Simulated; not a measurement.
**Rh: a line through a two-coordinate scan**

Aim: follow the energy of Rh (P6_3/mmc, No. 194; 2 atoms in the cell) along one coordinate, total spin moment of the cell, held fixed, with the other held at volume per atom = 10.88 Å³.

This is Rh in the hcp structure; at room conditions it is fcc.

Program: an electronic-structure code. Level of theory: DFT LDA, scalar-relativistic, plane waves, PAW. These are calculated values, not measurements.

29 further runs of the same task are left out: 29 set aside as unsound or not needed.

## 1. Starting point

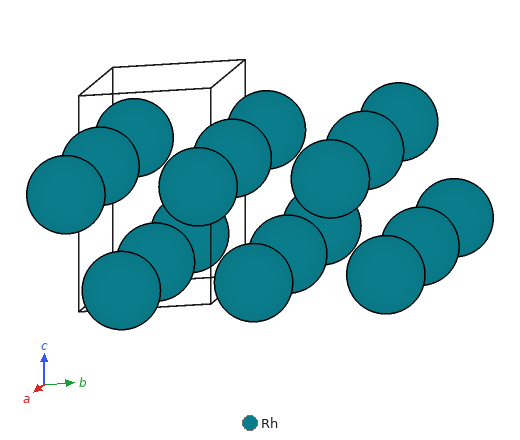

Start, viewed slightly off an axis; rhodium blue. 3×3×1 cells are drawn.

As a file:

```cif
data_structure
_symmetry_space_group_name_H-M 'P 1'
_symmetry_Int_Tables_number 1
_cell_length_a 2.6702
_cell_length_b 2.6702
_cell_length_c 4.2994
_cell_angle_alpha 90.000
_cell_angle_beta 90.000
_cell_angle_gamma 120.000
_cell_volume 26.55
loop_
_atom_site_label
_atom_site_type_symbol
_atom_site_fract_x
_atom_site_fract_y
_atom_site_fract_z
_atom_site_occupancy
Rh1 Rh 0.66667 0.33333 0.75000 1
Rh2 Rh 0.33333 0.66667 0.25000 1
```

It goes back to an entry of the Materials Project, which need not be the stable form.

It is the result of an earlier relaxation at this level (volume 13.27 Å³/atom; gap on the mesh: none (metal)).

## 2. What is varied

The energy is mapped over volume and a fixed ferromagnetic moment.

First coordinate, volume per atom: 7 values from 10.88 to 15.66 Å³. Second coordinate, total spin moment of the cell, held fixed: 9 values from 0.00 to 2.00 μB.

Nothing else is relaxed (shape and fractional coordinates fixed). Points are written as (first, second).

## 3. Grid point (10.88 Å³, 0.25 μB)

Contents of input.yaml:

```yaml
crystal:
  lattice:
    - [2.4993152817, 0.0, 0.0]
    - [-1.2496576408, 2.1644705261, 0.0]
    - [0.0, 0.0, 4.0242569993]
  atoms:
    - { symbol: Rh, position: [0.6666666667, 0.3333333333, 0.75], spin: 0.125 }
    - { symbol: Rh, position: [0.3333333333, 0.6666666667, 0.25], spin: 0.125 }
basis:
  ecutwfc: 420
kpoints:
  mp_grid: { grid: [21, 21, 12] }
hamiltonian:
  xc: lda
  pseudopotentials: { kind: paw, paw: { folder: soft_1 } }
scf:
  occupations: { method: gaussian, width: 0.15 }
  lower_state_search: "off"
output:
  forces: true
  stress: true
  eigenvalues: true
  populations: true
magnetization:
  spin_polarized: true
  initial_magnetization: 0.25
  spin_locking: { lock_magnetization: hard }
```

Run with:

```bash
> dft run input.yaml --threads 2 --pin off --max-ram 4096MiB --backend cpu --events-out ev --progress --plain --runs-dir out
```

The log of the run, shortened:

```text
Warning: <dir> the record states the generating functional pbe (its physics header spells it `PBE`), which answers neither for hamiltonian.xc's functional nor for the lda family's — results may be inconsistent (PPs are generated against a specific XC)
Warning: output.stress: scf.convergence.dr2_threshold = 1e-7 eV (the SCF's general default) is looser than the 2e-10 eV advised for a printed stress (1e-10 eV for each atom of the cell: 2). What an SCF threshold leaves in a stress goes as its square root, and in the free energy as the [...]
Warning: RAYON_NUM_THREADS=2 ignored (pool sized by the plan → 2); use --threads N
[...]
Pseudopotentials: kind: paw
Pseudopotential: Rh, paw, valence charge 17, recommended cutoff 420 eV (normal), <dir>
Functional definition: SPW92
[...]
Crystal: 2 atoms, lattice volume = 21.770 Å³
Basis set: ecut = 420 eV, 403 PW (Γ)
Bands: 22, of which v1, the nominal top of the filled ones, is band 17 counted from 1 (16 counted from 0)
Symmetry: 24 space group operations
Space group: P63/mmc (ITA 194), of the structure as read, at distance tolerance 2.8e-5 Å
Magnetic group: BNS 194.263 (UNI 1493), of the structure as read, at distance tolerance 2.8e-5 Å
k-points: 336 of 5292
[...]
Starting moments: Σ|m| = 0.25 μB on 2 of 2 sites
[...]
SCF iter   1: F=—  HF=-12556.905920 eV  |F-HF|=—  |Δ(HF+E_count)|=         —  Δρ=5.98e-2 (↑5.92e-2 ↓5.98e-2)  dr2=2.43e0  dr2_m=5.87e-4  M=0.250 μB ∫|m|=0.250 μB  β_m=0.30  ethr=3.10e-3  ⟨swp⟩=4.5  Hψ=57288  notcnv=0
[...]
SCF iter   8: F=-12556.040513 eV  HF=-12556.040513 eV  |F-HF|=1.82e-12  |Δ(HF+E_count)|=   1.18e-9  Δρ=6.92e-7 (↑2.99e-7 ↓6.92e-7)  dr2=4.14e-11  dr2_m=4.02e-11  M=0.250 μB ∫|m|=0.250 μB  ethr=1.07e-11  ⟨swp⟩=1.0  Hψ=42964  notcnv=0
[...]
SCF converged after 8 iterations
Stability checked in part: among states of this total moment the steps that led to this state did not find it unstable. No probe was made; neither looks for a lower state of another moment (fixed_total_moment; see scf.lower_state_search)
Magnetization: 0.2500 μB (17.1250 up, 16.8750 down)
Absolute magnetization: 0.2501 μB (∫|ρ↑−ρ↓|, with the PAW one-centre terms)
Spin contamination: 0.0000 ħ² per cell (⟨S²⟩ above its minimum at these occupations)
Per-site moments (μB) at R_I (Å): [(0.11887937453973922, 1.0213731063716311), (0.11887937453973885, 1.0213731063716311)]
Free energy (F): -12556.040513 eV
[...]
E sigma→0 (E₀):  -12556.028316 eV
Entropy (-TS):   -0.024396 eV (-12.198 meV/atom)
Fermi energy:    29.795158 (↑ 29.871677, ↓ 29.718639) eV
[...]
--- Forces (eV/Å), atoms counted from 1 ---
  atom   1  Rh    -0.00000000     0.00000000     0.00000000
  atom   2  Rh     0.00000000    -0.00000000     0.00000000
[...]
--- Stress (GPa, compression-positive) ---
      101.267651       0.000000       0.000000
       -0.000000     101.267651      -0.000000
       -0.000000      -0.000000     105.738757
  P = ⅓ Tr σ = 102.7580 GPa (1027.580 kbar)
--- Band table (eV; the first three rows and the last of 672) ---
  k-point 0 ↑: bands = ["-49.9860", "-49.6639", "-18.7155", "-17.2857", "-17.2857", "-17.0566", "-17.0566", "-17.0522", "19.8274", "21.1927", "25.2978", "25.3149", "25.3149", "26.1076", "26.1076", "26.9216", "26.9216", "29.9172", "29.9172", "30.3632", "41.0326", "45.0742"]
[...]
--- Löwdin populations: 2 sites ---
  site symbol       q [e]    m [muB]
     0     Rh     16.8861     0.1246
     1     Rh     16.8861     0.1246
  spilling = 0.006698 (of n_electrons = 34.000000)
```

Wall time 17 s (2 threads of Arm Neoverse N1, shared host); peak memory 0.47 GiB.

## 4. The run at (10.88 Å³, 0.50 μB)

input.yaml: that of step 3 with these lines changed.

```diff
@@ -6,4 +6,4 @@
   atoms:
-    - { symbol: Rh, position: [0.6666666667, 0.3333333333, 0.75], spin: 0.125 }
-    - { symbol: Rh, position: [0.3333333333, 0.6666666667, 0.25], spin: 0.125 }
+    - { symbol: Rh, position: [0.6666666667, 0.3333333333, 0.75], spin: 0.25 }
+    - { symbol: Rh, position: [0.3333333333, 0.6666666667, 0.25], spin: 0.25 }
 basis:
@@ -25,3 +25,3 @@
   spin_polarized: true
-  initial_magnetization: 0.25
+  initial_magnetization: 0.5
   spin_locking: { lock_magnetization: hard }
```

Run with:

```bash
> dft run input.yaml --threads 2 --pin off --max-ram 4096MiB --backend cpu --events-out ev --progress --plain --runs-dir out
```

The log of the run, shortened:

```text
Warning: <dir> the record states the generating functional pbe (its physics header spells it `PBE`), which answers neither for hamiltonian.xc's functional nor for the lda family's — results may be inconsistent (PPs are generated against a specific XC)
Warning: output.stress: scf.convergence.dr2_threshold = 1e-7 eV (the SCF's general default) is looser than the 2e-10 eV advised for a printed stress (1e-10 eV for each atom of the cell: 2). What an SCF threshold leaves in a stress goes as its square root, and in the free energy as the [...]
Warning: RAYON_NUM_THREADS=2 ignored (pool sized by the plan → 2); use --threads N
[...]
Pseudopotentials: kind: paw
Pseudopotential: Rh, paw, valence charge 17, recommended cutoff 420 eV (normal), <dir>
Functional definition: SPW92
[...]
Crystal: 2 atoms, lattice volume = 21.770 Å³
Basis set: ecut = 420 eV, 403 PW (Γ)
Bands: 22, of which v1, the nominal top of the filled ones, is band 17 counted from 1 (16 counted from 0)
Symmetry: 24 space group operations
Space group: P63/mmc (ITA 194), of the structure as read, at distance tolerance 2.8e-5 Å
[...]
Stability checked in part: among states of this total moment the steps that led to this state did not find it unstable. No probe was made; neither looks for a lower state of another moment (fixed_total_moment; see scf.lower_state_search)
Magnetization: 0.5000 μB (17.2500 up, 16.7500 down)
Absolute magnetization: 0.5002 μB (∫|ρ↑−ρ↓|)
Spin contamination: 0.0001 ħ² per cell (⟨S²⟩ above its minimum at these occupations)
Per-site moments (μB) at R_I (Å): [(0.2376934207533547, 1.0213731063716311), (0.23769342075335467, 1.0213731063716311)]
Free energy (F): -12556.012666 eV
[...]
E sigma→0 (E₀):  -12555.999396 eV
Entropy (-TS):   -0.026542 eV (-13.271 meV/atom)
Fermi energy:    29.781726 (↑ 29.926587, ↓ 29.636865) eV
[...]
--- Forces (eV/Å), atoms counted from 1 ---
  atom   1  Rh     0.00000000     0.00000000     0.00000000
  atom   2  Rh    -0.00000000    -0.00000000     0.00000000
[...]
--- Stress (GPa, compression-positive) ---
      101.978077       0.000000      -0.000000
        0.000000     101.978077      -0.000000
        0.000000      -0.000000     105.974654
  P = ⅓ Tr σ = 103.3103 GPa (1033.103 kbar)
--- Band table (eV; the first three rows and the last of 672) ---
[... band rows left out ...]
[...]
--- Löwdin populations: 2 sites ---
  site symbol       q [e]    m [muB]
     0     Rh     16.8863     0.2494
     1     Rh     16.8863     0.2494
  spilling = 0.006688 (of n_electrons = 34.000000)
```

It took 19 s on 2 threads of Arm Neoverse N1, shared host; peak memory 0.47 GiB.

## 5. Point (10.88 Å³, 0.75 μB)

input.yaml: that of step 4 with these lines changed.

```diff
@@ -6,4 +6,4 @@
   atoms:
-    - { symbol: Rh, position: [0.6666666667, 0.3333333333, 0.75], spin: 0.25 }
-    - { symbol: Rh, position: [0.3333333333, 0.6666666667, 0.25], spin: 0.25 }
+    - { symbol: Rh, position: [0.6666666667, 0.3333333333, 0.75], spin: 0.375 }
+    - { symbol: Rh, position: [0.3333333333, 0.6666666667, 0.25], spin: 0.375 }
 basis:
@@ -25,3 +25,3 @@
   spin_polarized: true
-  initial_magnetization: 0.5
+  initial_magnetization: 0.75
   spin_locking: { lock_magnetization: hard }
```

Run with:

```bash
> dft run input.yaml --threads 2 --pin off --max-ram 4096MiB --backend cpu --events-out ev --progress --plain --runs-dir out
```

The log of the run, shortened:

```text
[...]
SCF converged after 8 iterations
Stability checked in part: among states of this total moment the steps that led to this state did not find it unstable. No probe was made; neither looks for a lower state of another moment (fixed_total_moment; see scf.lower_state_search)
Magnetization: 0.7500 μB (17.3750 up, 16.6250 down)
Absolute magnetization: 0.7504 μB (∫|ρ↑−ρ↓|, with the PAW one-centre terms)
Spin contamination: 0.0003 ħ² per cell (⟨S²⟩ above its minimum at these occupations)
Per-site moments (μB) at R_I (Å): [(0.35657466113498226, 1.0213731063716311), (0.3565746611349821, 1.0213731063716311)]
Free energy (F): -12555.968284 eV
[...]
E sigma→0 (E₀):  -12555.955250 eV
Entropy (-TS):   -0.026069 eV (-13.035 meV/atom)
Fermi energy:    29.764646 (↑ 29.975678, ↓ 29.553614) eV
[...]
--- Forces (eV/Å), atoms counted from 1 ---
  atom   1  Rh     0.00000000     0.00000000     0.00000000
  atom   2  Rh    -0.00000000    -0.00000000     0.00000000
[...]
--- Stress (GPa, compression-positive) ---
      102.900881       0.000000      -0.000000
        0.000000     102.900881      -0.000000
       -0.000000      -0.000000     106.659217
  P = ⅓ Tr σ = 104.1537 GPa (1041.537 kbar)
--- Band table (eV; the first three rows and the last of 672) ---
  k-point 0 ↑: bands = ["-50.0688", "-49.7471", "-18.7979", "-17.3717", "-17.3717", "-17.1430", "-17.1430", "-17.1374", "19.7944", "21.1335", "25.2230", "25.2400", "25.2400", "26.0305", "26.0305", "26.8446", "26.8446", "29.8354", "29.8354", "30.3336", "40.9717", "45.0402"]
[...]
--- Löwdin populations: 2 sites ---
  site symbol       q [e]    m [muB]
     0     Rh     16.8863     0.3745
     1     Rh     16.8863     0.3745
  spilling = 0.006687 (of n_electrons = 34.000000)
```

Run time: 18 s. Hardware: 2 threads of Arm Neoverse N1, shared host; peak memory 0.47 GiB.

## 6. The run at (10.88 Å³, 1.00 μB)

input.yaml: that of step 5 with these lines changed.

```diff
@@ -6,4 +6,4 @@
   atoms:
-    - { symbol: Rh, position: [0.6666666667, 0.3333333333, 0.75], spin: 0.375 }
-    - { symbol: Rh, position: [0.3333333333, 0.6666666667, 0.25], spin: 0.375 }
+    - { symbol: Rh, position: [0.6666666667, 0.3333333333, 0.75], spin: 0.5 }
+    - { symbol: Rh, position: [0.3333333333, 0.6666666667, 0.25], spin: 0.5 }
 basis:
@@ -25,3 +25,3 @@
   spin_polarized: true
-  initial_magnetization: 0.75
+  initial_magnetization: 1.0
   spin_locking: { lock_magnetization: hard }
```

Run with:

```bash
> dft run input.yaml --threads 2 --pin off --max-ram 4096MiB --backend cpu --events-out ev --progress --plain --runs-dir out
```

The log of the run, shortened:

```text
[...]
SCF converged after 8 iterations
Stability checked in part: among states of this total moment the steps that led to this state did not find it unstable. No probe was made; neither looks for a lower state of another moment (fixed_total_moment; see scf.lower_state_search)
Magnetization: 1.0000 μB (17.5000 up, 16.5000 down)
Absolute magnetization: 1.0005 μB (∫|ρ↑−ρ↓|, with the PAW one-centre terms)
Spin contamination: 0.0005 ħ² per cell (⟨S²⟩ above its minimum at these occupations)
Per-site moments (μB) at R_I (Å): [(0.4752236907544068, 1.0213731063716311), (0.4752236907544069, 1.0213731063716311)]
Free energy (F): -12555.906475 eV
[...]
E sigma→0 (E₀):  -12555.893701 eV
Entropy (-TS):   -0.025547 eV (-12.773 meV/atom)
Fermi energy:    29.742936 (↑ 30.027105, ↓ 29.458768) eV
[...]
--- Forces (eV/Å), atoms counted from 1 ---
  atom   1  Rh    -0.00000000     0.00000000     0.00000000
  atom   2  Rh     0.00000000    -0.00000000     0.00000000
[...]
--- Stress (GPa, compression-positive) ---
      104.049203       0.000000      -0.000000
        0.000000     104.049203      -0.000000
       -0.000000      -0.000000     107.885274
  P = ⅓ Tr σ = 105.3279 GPa (1053.279 kbar)
--- Band table (eV; the first three rows and the last of 672) ---
  k-point 0 ↑: bands = ["-50.1054", "-49.7838", "-18.8325", "-17.4115", "-17.4115", "-17.1829", "-17.1829", "-17.1729", "19.7779", "21.1051", "25.1890", "25.2034", "25.2034", "25.9928", "25.9928", "26.8103", "26.8103", "29.7990", "29.7990", "30.3200", "40.9434", "45.0215"]
[...]
--- Löwdin populations: 2 sites ---
  site symbol       q [e]    m [muB]
     0     Rh     16.8864     0.4995
     1     Rh     16.8864     0.4995
  spilling = 0.006681 (of n_electrons = 34.000000)
```

It took 18 s on 2 threads of Arm Neoverse N1, shared host; peak memory 0.47 GiB.

(Continued in part 2 of 2.)
